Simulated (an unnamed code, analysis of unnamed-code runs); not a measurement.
# Migration in Li5SbO5 (C2/m): V_Li hop (2.6 Å), charge 0, part 3 of 3

Wanted: path and barrier of a jump of Li in Li5SbO5 (C2/m) at charge 0. The case: V_Li hop (2.6 Å), in a cell of 88 host atoms with 1 Li taken out.

unnamed code; plane-wave PAW DFT, PBEsol; nudged elastic band between two relaxed defect structures.

So far, barrier forward (eV): step 4 (nudged elastic band, charge 0, PBEsol) 0.596; step 6 (barrier from single points, PBEsol, denser k-mesh) 0.589; step 8 (barrier from single points, HSE06) 0.621; step 10 (barrier from single points, r2SCAN) 0.641.

### 11. Single point at the top of the path, PBEsol

A single point at the top of the band gives the levels near the gap and the populations there.

This step: plane-wave PAW DFT, PBEsol; single point of a defect supercell on a structure of the PBEsol path.

q0_M1.top.probe/input.yaml

```yaml
crystal:
  lattice:
    - [9.67252122, -4.02857645, -0.00426987]
    - [9.67252122, 4.02857645, -0.00426987]
    - [-3.76185088, 0.0, 10.97365054]
  atoms:
    - { symbol: Li, position: [0.12898271, 0.15772936, 0.33451693] }
    - { symbol: Li, position: [0.00409008, -0.00298646, 0.25119362] }
[... 22 atom lines left out ...]
    - { symbol: Li, position: [0.35008762, 0.8460967, 0.43135598] }
[... 13 atom lines left out ...]
    - { symbol: Sb, position: [0.00589776, 0.49994616, 0.50261894] }
[... 7 atom lines left out ...]
    - { symbol: Li, position: [0.75059664, 0.49946792, 0.49988655] }
[... 5 atom lines left out ...]
    - { symbol: O, position: [0.90272704, 0.44188447, 0.34602391] }
[... 6 atom lines left out ...]
    - { symbol: Li, position: [0.86574689, 0.35713173, 0.67931338] }
[... 2 atom lines left out ...]
    - { symbol: O, position: [0.73866316, 0.24196589, 0.48032741] }
[... 2 atom lines left out ...]
    - { symbol: O, position: [0.96185908, 0.40993134, 0.59776446] }
    - { symbol: Li, position: [0.63565338, 0.64285862, 0.32088152] }
[... 5 atom lines left out ...]
    - { symbol: O, position: [0.5390122, 0.58995415, 0.40237823] }
[... 8 atom lines left out ...]
    - { symbol: Sb, position: [0.49487617, 0.49945107, 0.49714476] }
[... 1 atom line left out ...]
    - { symbol: O, position: [0.76163938, 0.75636129, 0.51790192] }
[... 1 atom line left out ...]
    - { symbol: O, position: [0.59937454, 0.55487548, 0.65300225] }
    - { symbol: O, position: [0.92084306, 0.93491795, 0.58796669] }
basis:
  ecutwfc: 420
  xc_grid: 2
hamiltonian:
  xc: pbesol
kpoints:
  mp_grid: { grid: [1, 1, 1], shift: [0.25, 0.25, 0.25] }
magnetization:
  spin_polarized: true
  initial_magnetization: 1
  spin_locking: { lock_magnetization: hard }
scf:
  occupations: { method: fixed }
  max_iter: 100
output:
  forces: true
  eigenvalues: true
  eigenstates: { localisation: true }
  populations: true
  write_density: true
  write_potential: true
  volumetric_format: npy
  elf: true
checkpoint:
  write: "../q0_M1.top.probe.run"
  compress: false
  write_wavefunctions: false
  write_every: 100000
```

Command:

```
dft run input.yaml --threads 32 --pin off --max-ram 84787MiB --backend cuda --events-out ev --progress --plain --runs-dir out --max-vram 78GiB
```

What it wrote:

```text
[...]
Crystal: 87 atoms, lattice volume = 855.080 Å³
Basis set: ecut = 420 eV, 16739 PW (Γ), exchange–correlation on 144×144×160 points (8 copies of the dense FFT grid, shifted against one another)
Bands: 326, of which v1, the nominal top of the filled ones, is band 239 counted from 1 (238 counted from 0)
[...]
SCF iter   2: F=—  HF=-81683.797775 eV  |F-HF|=—  |Δ(HF+E_count)|=    1.16e1  Δρ=2.76e-2 (↑2.51e-2 ↓2.76e-2)  dr2=2.41e1  dr2_m=2.31e-1  M=1.000 μB ∫|m|=1.065 μB  β_m=0.47  ethr=3.10e-3  ⟨swp⟩=2.0  Hψ [...]
[...]
SCF iter   6: F=—  HF=-81677.025524 eV  |F-HF|=—  |Δ(HF+E_count)|=   2.42e-1  Δρ=5.14e-3 (↑2.00e-3 ↓5.14e-3)  dr2=4.38e-1  dr2_m=4.95e-2  M=1.000 μB ∫|m|=1.135 μB  β_m=0.53  ethr=4.47e-4  ⟨swp⟩=2.0  H [...]
[...]
SCF iter  20: F=—  HF=-81677.061497 eV  |F-HF|=—  |Δ(HF+E_count)|=   1.10e-7  Δρ=1.24e-6 (↑7.64e-7 ↓1.24e-6)  dr2=3.00e-8  dr2_m=2.86e-9  M=1.000 μB ∫|m|=1.127 μB  β_m=0.41  ethr=2.10e-11  ⟨swp⟩=22.0  [...]
[...]
SCF 1 converged in 22 iterations: F = -81677.061497 eV  dr2 = 5.07e-9
[...]
SCF converged after 22 iterations
[...]
--- Löwdin populations: 87 sites ---
[...]
spilling = 0.009459 (of n_electrons = 477.000000)
[...]
```

Elapsed: 4.8 s, on 1 × NVIDIA GB200 with 32 threads of Arm Neoverse V2, shared host; peak memory 1.5 GiB; 14 s of CPU time.

This step gave:

```yaml
free_energy: -81677.0615 eV
total_moment: 1 μB
integral_of_the_absolute_spin_density: 1.127 μB
spin_contamination: 6.28e-4
```

States next to the filling edge at the first k-point, on the run's own zero (eigenstates.tsv). The participation number counts the atoms that a state is spread over, of 87; bands count from 0.

| spin | band | energy (eV) | occupation | participation | largest share on | share |
| --- | --- | --- | --- | --- | --- | --- |
| down | 232 | 4.691 | 1.00 | 21.0 | O52 | 0.09 |
| down | 233 | 4.708 | 1.00 | 15.7 | O74 | 0.12 |
| down | 234 | 4.725 | 1.00 | 35.4 | O52 | 0.05 |
| down | 235 | 4.760 | 1.00 | 21.0 | O63 | 0.09 |
| down | 236 | 4.780 | 1.00 | 29.3 | O84 | 0.07 |
| down | 237 | 4.810 | 1.00 | 29.6 | O7 | 0.06 |
| down | 238 | 4.836 | 0.00 | 26.6 | O63 | 0.06 |
| down | 239 | 8.449 | 0.00 | 59.1 | Sb6 | 0.04 |
| down | 240 | 8.810 | 0.00 | 54.6 | Sb39 | 0.04 |
| down | 241 | 8.853 | 0.00 | 44.7 | Sb50 | 0.05 |
| down | 242 | 9.119 | 0.00 | 41.4 | Sb39 | 0.05 |
| up | 233 | 4.688 | 1.00 | 28.0 | O84 | 0.07 |
| up | 234 | 4.703 | 1.00 | 22.4 | O74 | 0.08 |
| up | 235 | 4.716 | 1.00 | 34.4 | O63 | 0.06 |
| up | 236 | 4.723 | 1.00 | 26.9 | O84 | 0.08 |
| up | 237 | 4.734 | 1.00 | 41.2 | O65 | 0.04 |
| up | 238 | 4.757 | 1.00 | 27.9 | O75 | 0.07 |
| up | 239 | 8.437 | 0.00 | 60.1 | Sb6 | 0.04 |
| up | 240 | 8.792 | 0.00 | 55.1 | Sb39 | 0.04 |
| up | 241 | 8.841 | 0.00 | 46.6 | Sb50 | 0.05 |
| up | 242 | 9.100 | 0.00 | 42.8 | Sb39 | 0.05 |
| up | 243 | 10.028 | 0.00 | 28.5 | Li24 | 0.11 |

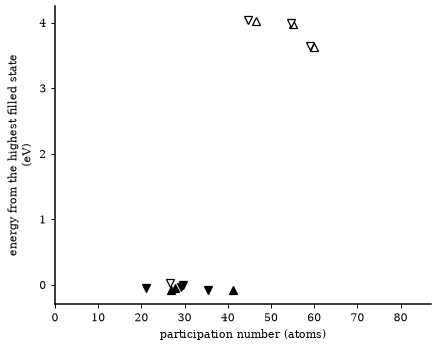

States next to the filling edge at the first k-point: energy against spread. Filled marks are occupied, open marks empty; triangles up and down are the spins.

Under PBEsol at one point at (¼, ¼, ¼), the highest filled state is spin down, spread over 30 of 87 atoms, and the lowest empty one, 0.03 eV above it, is spin down, spread over 27 of 87 atoms.

The largest moments in the atoms' spheres: O41 0.06, O63 0.06, O19 0.05, O84 0.05, O7 0.05, O22 0.05 μB.

### 12. Results

- barrier forward: 0.60 eV
- barrier backward: 0.59 eV
- end less start: 0.00 eV
- hop length: 2.47 Å
- band iterations, as the log counts them: 10
- barrier from single points, PBEsol, denser k-mesh: 0.59 eV
- barrier from single points, HSE06: 0.62 eV
- barrier from single points, r2SCAN: 0.64 eV

What this shows: The top of the band lies 0.60 eV above the start and 0.59 eV above the end, which are alike in energy and neighbours. With an assumed prefactor of 1e13 per second it gives one hop a second along this one path at about 230 K; whether such hops link up through the crystal wasn't checked. At the top Li47 stands 1.81 Å from its nearest O, 0.20 Å closer than at the start. Across functionals on this path (PBEsol 0.596, HSE06 0.621 and r2SCAN 0.641 eV) the forward values spread by 0.045 eV. Limits: one k-point off the zone centre stands for the whole zone; periodic copies of the defect are only 8.1 Å apart; PBEsol makes the gap too small and tends to spread out bound carriers; spin–orbit coupling, which can matter with heavy atoms, is left out.

[Logs are printed without paths, hosts, clocks, repeated set-up lines and the standing remarks that a program may print on its own settings, such as how far it seeks lower states.]

[Hosts, paths, dates, database ids (printed as entryN), source tags and the programs' standing remarks are cut or masked in the printed files.]
